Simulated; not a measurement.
# Run report: H₂S, single-point calculation

System: H₂S.
Method: RKS r2SCAN-D4/def2-TZVPP.

The geometry comes from this level: PBE0-D4/def2-TZVP.

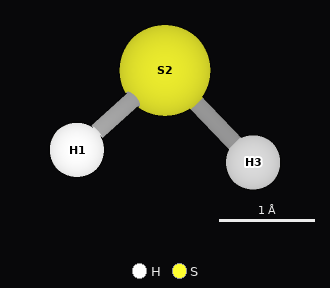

Fig. 1: The input geometry (ball-and-stick view, seen at a tilt; atoms are numbered from 1 in the order of the input).

### Input
```yaml
crystal:
  periodic: [false, false, false]
  atoms:
    - {symbol: H, position_ang: [1.725118, -0.575066, -0.605299]}
    - {symbol: S, position_ang: [2.466790, 0.528342, -0.427685]}
    - {symbol: H, position_ang: [1.983112, 1.098877, -1.541162]}
basis:
  gaussian: {orbitals: def2-TZVPP}
hamiltonian: {xc: r2scan, dispersion: d4}
```

Launched with:
```bash
dft run in.yaml --threads 4 --pin off --events-out ev --progress --plain --max-ram 9574MiB
```

### Output
```
Functional definition: r2SCAN
  name "r2SCAN"
  cite "Furness, Kaplan, Ning, Perdew & Sun, J. Phys. Chem. Lett. 11, 8208 (2020) doi:10.1021/acs.jpclett.0c02405"
  cite "Furness, Kaplan, Ning, Perdew & Sun, J. Phys. Chem. Lett. 11, 9248 (2020) doi:10.1021/acs.jpclett.0c03077"
  parent r2scan
  parameter k0 = 0.174
  parameter k1 = 0.065
  parameter a1 = 4.9479
  exchange = r2scan_x(k0 = k0, k1 = k1, a1 = a1)
  correlation = r2scan_c
402 factors; their error is unknown
mean field evaluation 1: about -10866.9740 eV, gradient 1.4e1 eV
mean field evaluation 2: about -10867.1252 eV, gradient 1.4e1 eV
mean field evaluation 4: about -10867.5293 eV, gradient 5.8e-1 eV
mean field evaluation 8: about -10867.5247 eV, gradient 8.5e-4 eV
mean field -10867.52470097 eV, -399.3741664879 hartree, gradient 3.7e-5 eV, S^2 0.000000; 0 other end points of the search recorded, 0 dependent functions left out
reference -10867.52470767 eV, -399.3741667339 hartree; 9, 9 occupied and 61, 61 virtual orbitals, 402 factors
Total energy: -10867.52805591 eV, -399.3742897796 hartree
```

### Summary

| quantity | value |
| --- | --- |
| outcome | converged |
| total energy | −10867.5281 eV |
| mean-field energy | −10867.5247 eV |
| dispersion energy | −0.0033 eV |
| SCF solution under orbital rotations | stable |
| hardware | 4 threads of Arm Neoverse V1, 23 GiB of memory available, shared host |
| wall time | 0.55 s (CPU time 1.2 s) |
| peak memory | 0.45 GiB |
